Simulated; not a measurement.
**Single-point calculation, with input and output: Th$_{3}$B$_{2}$C$_{3}$**

- system: Th$_{3}$B$_{2}$C$_{3}$ (8 atoms in the cell)
- method: DFT, LDA, plane waves, PAW, no spin polarisation

The structure derives from a Materials Project entry. Figures and captions count atoms from 1; the log counts them from 0 in places.

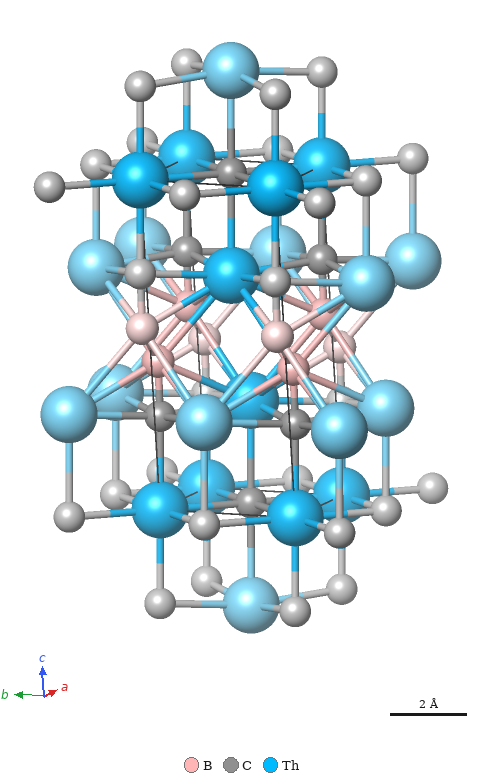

Figure 1. The structure (ball-and-stick view of the cell of the calculation, seen at an oblique angle; neighbours outside the cell are drawn fainter).

**Input file**
```yaml
crystal:
  lattice:
    - [3.717782767437, 2.811556475081e-19, -0.00616667468838]
    - [2.861430575415e-19, 3.790906385842, -2.093368165523e-19]
    - [-1.571581143431, -6.218568453204e-19, 9.115013095618]
  atoms:
    - { symbol: B, position: [0.8548511259872, 1.622300090192e-19, 0.5595531838642] }
    - { symbol: B, position: [0.1451488740128, -1.622300090192e-19, 0.4404468161358] }
    - { symbol: C, position: [0.5, 0.5, -5.421010862428e-20] }
    - { symbol: C, position: [0.8823395734462, 3.257369912086e-20, 0.7239841440784] }
    - { symbol: C, position: [0.1176604265538, -3.257369912086e-20, 0.2760158559216] }
    - { symbol: Th, position: [6.032783386569e-21, 2.382247821418e-36, -2.971341406378e-21] }
    - { symbol: Th, position: [0.3766387635957, 0.5, 0.6978704917405] }
    - { symbol: Th, position: [0.6233612364043, 0.5, 0.3021295082595] }
basis:
  ecutwfc: 420
  ecutrho_ratio: 4
kpoints:
  mp_grid: { grid: [6, 6, 4] }
hamiltonian:
  xc: lda
scf:
  occupations: { method: gaussian, width: 0.05 }
  mixing: { algorithm: broyden, beta: 0.9, ndim: 8 }
output:
  forces: true
  stress: true
```

Machine: 8 threads of Arm Neoverse V1, 24 GiB of memory available, shared host.

Launch command:
```bash
dft run input.yaml --threads 8 --pin off --max-ram 12288MiB --backend cpu --events-out ev --progress --plain --runs-dir out
```

**Output**
```
Engine: dft, aarch64-unknown-linux-gnu
Pseudopotentials: kind: paw
Pseudopotential: B, paw, valence charge 3, recommended cutoff 420 eV (normal), B.paw
Pseudopotential: C, paw, valence charge 4, recommended cutoff 420 eV (normal), C.paw
Pseudopotential: Th, paw, valence charge 12, recommended cutoff 420 eV (normal), Th.paw
Functional definition: SPW92
  exchange = slater_x
  correlation = pw_c
Crystal: 8 atoms, lattice volume = 128.428 Å³
Basis set: ecut = 420 eV, 2489 PW (Γ)
Bands: 35, of which v1, the nominal top of the filled ones, is band 27 counted from 1 (26 counted from 0)
Symmetry: 4 space group operations
Space group: P2/m (ITA 10), of the structure as read, at distance tolerance 5.0e-5 Å
k-points: 56 of 144
Non-local potential: B, projectors of the file, l = 0: 2, l = 1: 2, l = 2: 1
Non-local potential: C, projectors of the file, l = 0: 2, l = 1: 2, l = 2: 1
Non-local potential: Th, projectors of the file, l = 0: 3, l = 1: 2, l = 2: 2, l = 3: 3
PAW form: soft (Blöchl's): semilocal exchange-correlation on the pseudo side does not see the compensation charge
PAW frozen core: B, regenerated for the run's functional, and the local potential with it (the file was generated under x = pbe(κ = 0.804, μ = 0.2195149727645171), c = pbe(β = 0.06672455060314922))
PAW frozen core: C, regenerated for the run's functional, and the local potential with it (the file was generated under x = pbe(κ = 0.804, μ = 0.2195149727645171), c = pbe(β = 0.06672455060314922))
PAW frozen core: Th, regenerated for the run's functional, and the local potential with it (the file was generated under x = pbe(κ = 0.804, μ = 0.2195149727645171), c = pbe(β = 0.06672455060314922))
PAW one-centre angular grid: B, 110 points (default); XC on 64 Gauss nodes
PAW one-centre angular grid: C, 110 points (default); XC on 64 Gauss nodes
PAW one-centre angular grid: Th, 590 points (default); XC on 64 Gauss nodes
Initial density: superposition of atomic densities (neutral atoms: chi_scale 0, normalization atom), corrected by the library's trained network
Initial wavefunctions: pseudopotential atomic-orbital guess
Functional: x = slater, c = lda
SCF iter   1: F=—  HF=-39648.825244 eV  |F-HF|=—  |Δ(HF+E_count)|=         —  Δρ=8.92e-3  dr2=2.18e-1  ethr=1.77e-3  ⟨swp⟩=4.4  Hψ=8532  notcnv=0  defer=3
preconditioner: auto → Kerker (q_TF=auto, 2.361 Å⁻¹)  [metal: Δε(μ)=0.009 eV  Ē_g=10.688 eV  σ=0.050 eV  W_gap=0.10  n_scr=24 (ndim 8)  ℏωp=22.7 eV  f_vac=0.000  D(μ)=2.52/eV (n_scr^D=14)]
SCF iter   2: F=—  HF=-39648.804271 eV  |F-HF|=—  |Δ(HF+E_count)|=   2.10e-2  Δρ=7.71e-3  dr2=1.48e-1  ethr=4.04e-4  ⟨swp⟩=3.0  Hψ=3667  notcnv=0  defer=158  κ⁻¹=1.0e0(r=1)
SCF iter   3: F=—  HF=-39648.785322 eV  |F-HF|=—  |Δ(HF+E_count)|=   1.89e-2  Δρ=1.24e-3  dr2=3.58e-3  ethr=2.74e-4  ⟨swp⟩=2.0  Hψ=2715  notcnv=0  defer=158  κ⁻¹=1.8e-2(r=2)
SCF iter   4: F=—  HF=-39648.784488 eV  |F-HF|=—  |Δ(HF+E_count)|=   8.34e-4  Δρ=2.87e-4  dr2=2.40e-4  ethr=6.62e-6  ⟨swp⟩=2.0  Hψ=2881  notcnv=0  defer=158  κ⁻¹=1.2e-3(r=3)
SCF iter   5: F=—  HF=-39648.784434 eV  |F-HF|=—  |Δ(HF+E_count)|=   5.36e-5  Δρ=1.20e-4  dr2=1.81e-5  ethr=4.44e-7  ⟨swp⟩=2.0  Hψ=2594  notcnv=0  defer=158  κ⁻¹=1.5e-4(r=4)
SCF iter   6: F=—  HF=-39648.784430 eV  |F-HF|=—  |Δ(HF+E_count)|=   4.19e-6  Δρ=3.37e-5  dr2=2.08e-6  ethr=3.35e-8  ⟨swp⟩=2.0  Hψ=2711  notcnv=0  defer=158  κ⁻¹=1.4e-5(r=5)
SCF iter   7: F=—  HF=-39648.784430 eV  |F-HF|=—  |Δ(HF+E_count)|=   2.49e-7  Δρ=7.64e-6  dr2=1.56e-7  ethr=3.85e-9  ⟨swp⟩=2.0  Hψ=2629  notcnv=0  defer=158  κ⁻¹=2.9e-7(r=6)
SCF iter   8: F=-39648.784430 eV  HF=-39648.784430 eV  |F-HF|=7.13e-10  |Δ(HF+E_count)|=   1.07e-8  Δρ=1.09e-6  dr2=2.16e-9  ethr=1.85e-10  ⟨swp⟩=4.5  Hψ=6762  notcnv=0
SCF 1 converged in 8 iterations: F = -39648.784430 eV  dr2 = 2.16e-9
  greatest PAW one-centre occupation: 0.981 electrons in one spin orbital (limit 2), on the Th atom at site 5 (counted from 0), in its partial waves of l = 0
SCF converged after 8 iterations
Stability not checked: this state was not tested for a lower state beside it, because the mixer in use, unlike msr1, does not test its closes by its own steps (another_mixer; see scf.mixing.algorithm and scf.lower_state_search)
Free energy (F): -39648.784430 eV
Harris-Foulkes:  -39648.784430 eV  (|F-HF|=7.13e-10)
Internal energy: -39648.782306 eV  (E = F + TS)
E sigma→0 (E₀):  -39648.783368 eV
Entropy (-TS):   -0.002124 eV (-0.266 meV/atom)
Fermi energy:    13.562910 eV
--- Per-component energies (eV) ---
  E_band       = 79.455279
  E_kinetic    = 1034.875807
  E_local      = -1168.876256  (includes V_loc(G=0)·N_el)
  E_nonlocal   = 590.535545
  E_hartree    = 292.981092
  E_xc         = -1367.408844
  E_vxc        = -792.227192  (∫ρ·V_xc dr)
  E_paw        = -35486.773109  (= ΣΔE_a)
  E_vpaw       = -170.815103  (= ΣTr[D̂ρ^β])
  E_aug_tail   = 0.000013  (compensation charges beyond the density's cutoff)
  E_ewald      = -3545.119355
  E_core_change = 1.002803  (= ΣΔE_core)
  E_smearing   = -0.002124  (= −TS)
  E_closure    = 0.000000  (closes the sum)
  Σ components = -39648.784430   (vs F -39648.784430, Δ=0.00e0)
--- Forces (eV/Å), atoms counted from 1 ---
  atom   1  B      0.08077807     0.00000000     0.19915029
  atom   2  B     -0.08077807    -0.00000000    -0.19915029
  atom   3  C      0.00000000     0.00000000     0.00000000
  atom   4  C      0.02010837    -0.00000000    -0.19555290
  atom   5  C     -0.02010837     0.00000000     0.19555290
  atom   6  Th     0.00000000     0.00000000     0.00000000
  atom   7  Th    -0.01804227     0.00000000     0.09106530
  atom   8  Th     0.01804227    -0.00000000    -0.09106530
  max |Σ_I F_I| component: 0.00e0 eV/Å
--- Stress (GPa, compression-positive) ---
       -6.566454       0.000000       0.132394
        0.000000      -6.533895      -0.000000
        0.132394      -0.000000      -6.849701
  P = ⅓ Tr σ = -6.6500 GPa (-66.500 kbar)
```

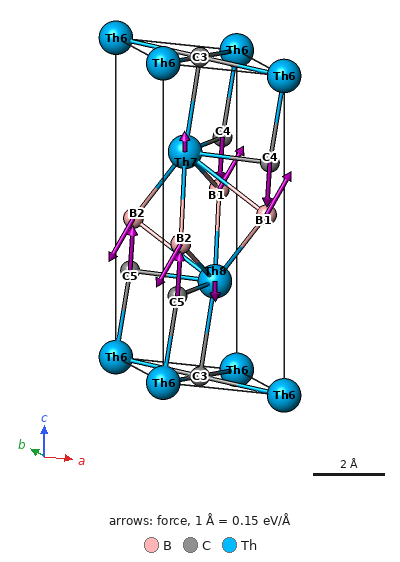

Figure 2. Forces on the atoms as pink arrows (ball-and-stick view of the cell of the calculation, seen slightly off an axis; atoms are numbered from 1 in the order of the input). The largest act on B1, B2 (0.21 eV/Å); C4, C5 (0.20 eV/Å); Th7, Th8 (0.09 eV/Å). The geometry is not a stationary point of this energy.

**Results in brief**

- outcome: converged
- space group (tolerance 0.01 Å): P2/m (10)
- electrons treated: 54
- free energy: −39648.7844 eV
- Fermi energy: 13.563 eV
- pressure: −6.65 GPa
- largest force (length of the vector): 0.215 eV/Å
- wall time: 2.8 s (CPU time 20 s)
- peak memory: 0.69 GiB

**Remarks**

Settings chosen away from the usual ones: hamiltonian.xc = "lda", scf.mixing.algorithm = "broyden", scf.mixing.beta = 0.9, scf.mixing.ndim = 8. Spin–orbit coupling is left out, which matters for Th. The cell is under a tension of 6.7 GPa at this level, so it is not at its equilibrium volume.
